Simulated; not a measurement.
# LiF (Fm-3m): In_Li, q = +2, part 2 of 2

Aim: the structure, spin and electronic states of In_Li in LiF (Fm-3m) with charge +2. The model is a cell of 54 host atoms with 1 Li taken out and 1 In put in.

Plane-wave PAW DFT, PBEsol; relaxation and single points of a defect supercell at fixed charge in a uniform background.

So far: The structure; Geometry, PBEsol.

### Step 3. Levels and charges at this geometry

Level of this step: plane-wave PAW DFT, PBEsol; single point of a charged defect supercell on the structure relaxed with PBEsol; PAW set soft_1.

Defect states can disperse in a cell of this size, so the energy is taken again at a 2×2×2 shifted mesh, on the relaxed structure. This run also reports how far each state near the gap is spread.

The sampling is now a 2×2×2 shifted mesh.

qp2.point/input.yaml reads:

```yaml
crystal:
  checkpoint: "../qp2.relax.run"
  host: checkpoint
total_charge: 2
basis:
  ecutwfc: 420
  xc_grid: 2
hamiltonian:
  xc: pbesol
  pseudopotentials: { kind: paw, paw: { folder: soft_1 }, xc_functional: pbe }
kpoints:
  mp_grid: { grid: [2, 2, 2], shift: [0.5, 0.5, 0.5] }
scf:
  occupations: { method: fermi_dirac, width: 0.01 }
  max_iter: 100
output:
  forces: true
  eigenvalues: true
  charged_corrections:
    epsilon: 2.09
    static_epsilon: 9.46
    defect_position: [0.666667, 0.666667, 0.333333]
  eigenstates: { localisation: true }
  populations: true
  band_densities: [{ bands: [v1, v1] }, { bands: [c1, c1] }]
  write_density: true
  write_potential: true
  volumetric_format: npy
  elf: true
checkpoint:
  read: "../qp2.relax.run"
  write: "../qp2.point.run"
  compress: false
  write_wavefunctions: false
  write_every: 100000
```

Launch:

```
dft run input.yaml --threads 4 --pin off --max-ram 7536MiB --backend cpu --events-out ev --progress --plain --runs-dir out
```

Numbers of over 12 decimals in the logs are rounded to 6 here.

Log:

```text
[...]
crystal.checkpoint: the structure is that of <dir>, a `relax` run, at its step 5: its result, under pbesol at a charge of 2 e; 54 atoms read, 0 with a starting moment; crystal.structure_sha256 for this input is
[...]
Crystal: 54 atoms, lattice volume = 434.138 Å³
Basis set: ecut = 420 eV, 8441 PW (Γ), exchange–correlation on 120×120×120 points (8 copies of the dense FFT grid, shifted against one another)
Bands: 193, of which v1, the nominal top of the filled ones, is band 139 counted from 1 (138 counted from 0)
Symmetry: 1 space group operations
[...]
k-points: 4 of 8 (time reversal used)
[...]
SCF iter   6: F=-32506.794069 eV  HF=-32506.794069 eV  |F-HF|=4.69e-9  |Δ(HF+E_count)|=   2.02e-8  Δρ=1.08e-6  dr2=8.36e-9  ethr=2.67e-11  ⟨swp⟩=14.8  Hψ=5243  notcnv=0
SCF 1 converged in 6 iterations: F = -32506.794069 eV  dr2 = 8.36e-9
[...]
SCF converged after 6 iterations
Free energy (F): -32506.794069 eV
[...]
Internal energy: -32506.794069 eV  (E = F + TS)
E sigma→0 (E₀):  -32506.794069 eV
Fermi energy:    4.650795 eV
[...]
--- Forces (eV/Å), atoms counted from 1 ---
  atom   1  Li     0.00320873     0.00259097    -0.01004466
  atom   2  F     -0.01370482    -0.01194794     0.00127632
  [... 18 atoms left out ...]
  atom  21  Li     0.00134104    -0.00109015     0.00185700
  [... 6 atoms left out ...]
  atom  28  F      0.01495194     0.01562291    -0.00871217
  [... 3 atoms left out ...]
  atom  32  F      0.01442498    -0.00813779     0.01695572
  atom  33  Li     0.00246193     0.00071758     0.00222539
  atom  34  F      0.00709670    -0.01574836    -0.01465421
  atom  35  Li    -0.00023475    -0.00063341    -0.00131567
  [... 8 atoms left out ...]
  atom  44  F     -0.00863329     0.01682972     0.01626374
  [... 1 atom left out ...]
  atom  46  F     -0.01515018     0.00888503    -0.01559646
  [... 3 atoms left out ...]
  atom  50  F     -0.01542987    -0.01416226     0.00768687
  atom  51  In     0.00130442    -0.00211499     0.00052276
  [... 3 atoms left out ...]
  max |Σ_I F_I| component: 7.21e-7 eV/Å
--- Charged-cell corrections in eV (Makov–Payne, q = +2.000 e, ε = 2.090 of the electrons, 9.460 with the ions) ---
[...]
E_corr1          = +5.256127  (monopole, q²α_M/2εL)
  F Makov-Payne    = n/a  (the rows are of the electrons' constant alone; dft place-levels tells what screens the charge)
[...]
--- Band table (eV) ---
[...]
[... further k-points left out ...]
--- Löwdin populations: 54 sites ---
  site symbol       q [e]
     0     Li      2.2106
     1      F      7.7145
  [... 18 atoms left out ...]
    20     Li      2.2018
  [... 6 atoms left out ...]
    27      F      7.5641
  [... 3 atoms left out ...]
    31      F      7.5641
    32     Li      2.2019
    33      F      7.5641
    34     Li      2.2018
  [... 8 atoms left out ...]
    43      F      7.5642
  [... 1 atom left out ...]
    45      F      7.5642
  [... 3 atoms left out ...]
    49      F      7.5642
    50     In     11.7563
  [... 3 atoms left out ...]
  spilling = 0.005463 (of n_electrons = 278.000000)
--- Band densities, each state counted as filled ---
  window                                       electrons  max residual (eV)  cut levels
  bands: [v1, v1]                               2.000000             2.7e-9           1
  bands: [c1, c1]                               2.000000             1.4e-5           0
```

The job ended after 28 s (4 threads of Arm Neoverse V1, shared host; peak memory 1.8 GiB; 1.7 min of CPU time).

Under PBEsol at a 2×2×2 shifted mesh the largest force component on this structure is 0.02 eV/Å.

States next to the filling edge at the first k-point, on the run's own zero (eigenstates.tsv). The participation number counts the atoms that a state is spread over, of 54; bands count from 0.

| spin | band | energy (eV) | occupation | participation | largest share on | share |
| --- | --- | --- | --- | --- | --- | --- |
| both | 133 | 1.532 | 2.00 | 14.8 | F20 | 0.13 |
| both | 134 | 1.553 | 2.00 | 18.5 | F54 | 0.07 |
| both | 135 | 1.609 | 2.00 | 16.1 | F12 | 0.11 |
| both | 136 | 1.609 | 2.00 | 16.1 | F24 | 0.09 |
| both | 137 | 1.670 | 2.00 | 19.2 | F26 | 0.08 |
| both | 138 | 1.670 | 2.00 | 19.2 | F52 | 0.08 |
| both | 139 | 7.621 | 0.00 | 6.9 | In51 | 0.32 |
| both | 140 | 11.125 | 0.00 | 25.2 | In51 | 0.12 |
| both | 141 | 11.385 | 0.00 | 16.4 | In51 | 0.16 |
| both | 142 | 11.385 | 0.00 | 16.4 | In51 | 0.16 |
| both | 143 | 11.788 | 0.00 | 50.2 | In51 | 0.04 |

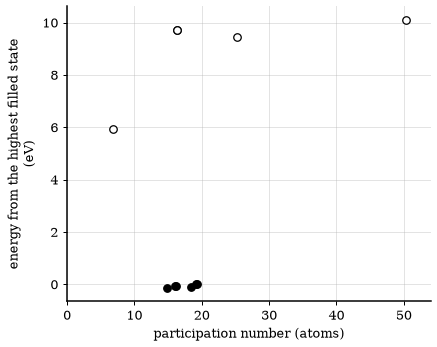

States next to the filling edge at the first k-point: energy against spread. Filled marks are occupied, open marks empty.

Under PBEsol at the first k-point of a 2×2×2 shifted mesh, the highest filled state is spread over 19 of 54 atoms, and the lowest empty one, 5.95 eV above it, is spread over 7 of 54 atoms.

Valence electrons by atom (Löwdin), nearest atoms first, with the excess over far atoms of the same element, which can also hold differences between inequivalent host sites (the log counts sites from 0):

| atom | distance from the centre (Å) | electrons | excess |
| --- | --- | --- | --- |
| In51 | 0.00 | 11.756 | - |
| F34 | 2.05 | 7.564 | -0.151 |
| F32 | 2.05 | 7.564 | -0.151 |
| F28 | 2.05 | 7.564 | -0.151 |
| F50 | 2.06 | 7.564 | -0.151 |
| F46 | 2.06 | 7.564 | -0.151 |
| F44 | 2.06 | 7.564 | -0.151 |
| Li21 | 2.99 | 2.202 | -0.011 |

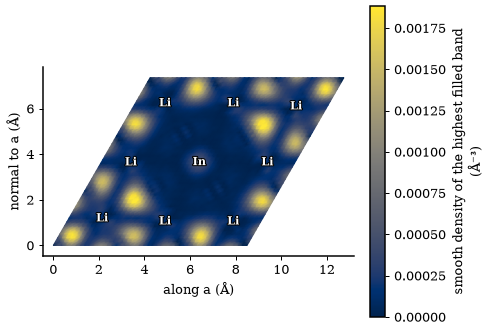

Smooth density of the highest filled band in the ac plane at fractional y = 0.667, through the centre, with atoms of Li and In within 0.45 Å of it.

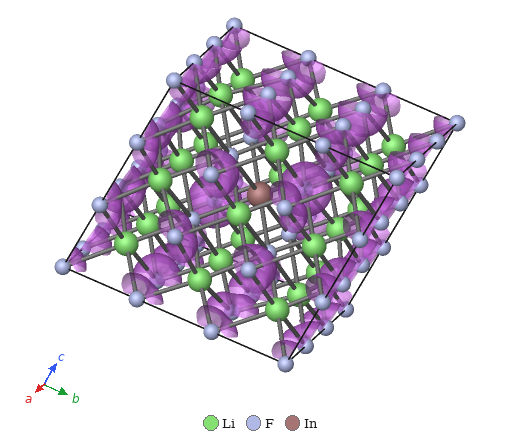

Surface of smooth density of the highest filled band = 0.017 Å⁻³, which holds about 70 % of the integral of its size. Bonds to atoms that aren't drawn are left out.

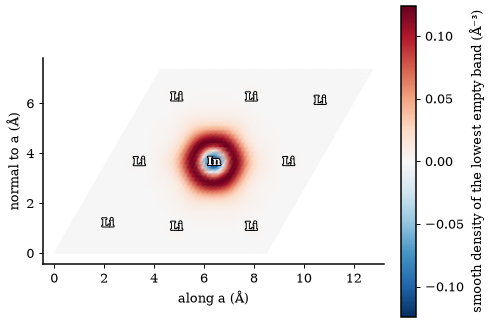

Smooth density of the lowest empty band in the ac plane at fractional y = 0.667, through the centre, with atoms of Li and In within 0.45 Å of it.

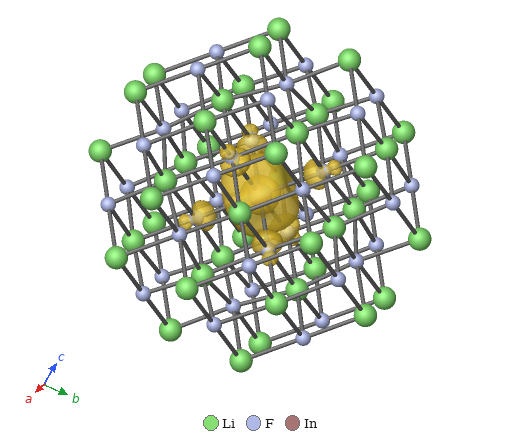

Surfaces of smooth density of the lowest empty band = ±0.073 Å⁻³, which hold about 50 % of the integral of its size. The two colours are the two signs. Atoms within 5.5 Å of the centre are drawn.

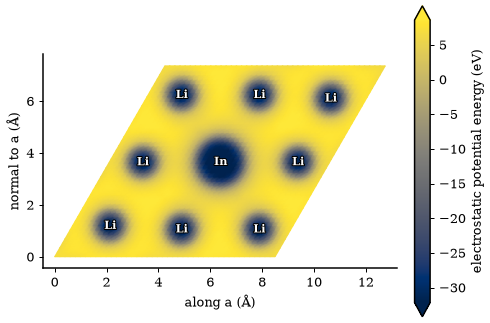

Electrostatic potential energy in the ac plane at fractional y = 0.667, through the centre, with atoms of Li and In within 0.45 Å of it. With pseudopotentials it is smooth inside the atoms' cores, unlike the true potential.

From the caveats of place-levels on the PBEsol run of this state at a 2×2×2 shifted mesh, each cut to its opening words:

- charge +2: it parts from the run at its places by a charge that spreads by about 1.2 Å along one vector (1.2 Å or more is wide), by its potential at epsilon 2.09, taken [...]
- charge +2: its alignment with the host at atomic sites is doubtful: the cell is too small to show whether the defect's potential has decayed: take a larger one

### Step 4. Summary of results

| Quantity | Value |
| --- | --- |
| charge | +2 |
| total moment | none, the run has no spin polarisation |
| energy gained in the first finished relaxation of this state as set up | 1.71 eV, from the randomly displaced start |
| largest displacement from the ideal sites | 0.16 Å |
| neighbours of In51 | F 2.06, F 2.06, F 2.06, F 2.06, F 2.06, F 2.06 Å |
| move of In51 off its site | 0.00 Å |
| highest filled state at the first k-point | spread over 19 of 54 atoms |
| lowest empty state at the first k-point | 5.95 eV above it, spread over 7 of 54 atoms |

At charge +2 the cell relaxes by 1.71 eV from its start (a figure that depends in part on that start) in its first finished relaxation; after the last one (PBEsol) atoms stand up to 0.16 Å from the ideal sites; at the first k-point the highest filled state is spread over 19 of 54 atoms and the lowest empty one lies 5.95 eV above it. place-levels (PBEsol) holds charge +2 at 0 μB, and puts (+2/+1) at 4.52 eV above the valence top, with a gap of 9.06 eV. The energy fell by 1.710 eV from the randomly displaced start; against the sites as typed, Li33 ends farthest off, by 0.16 Å, once the mean shift is taken out. Against a neutral run at the same places, place-levels reads the difference in charge as wide (1.22 Å where it is widest against the cell, wide from 1.20 Å); the carrier so read can be that of either run. Keep in mind: the images are only 8.5 Å apart; PBEsol makes the gap too small and tends to spread out bound carriers; spin–orbit coupling, which can matter with heavy atoms, is left out.

[Logs are printed without paths, hosts, clocks, repeated set-up lines and the standing remarks that a program may print on its own settings, such as how far it seeks lower states.]

[Hosts, paths, dates, database ids (printed as entryN), source tags and the programs' standing remarks are cut or masked in the printed files.]

[A defect's name tells the site on which it was built; relaxed atoms can leave that site.]

[For some hosts the program warned that the k-mesh of the response run may be too coarse for force constants and the static dielectric constant; such warnings are not shown here.]
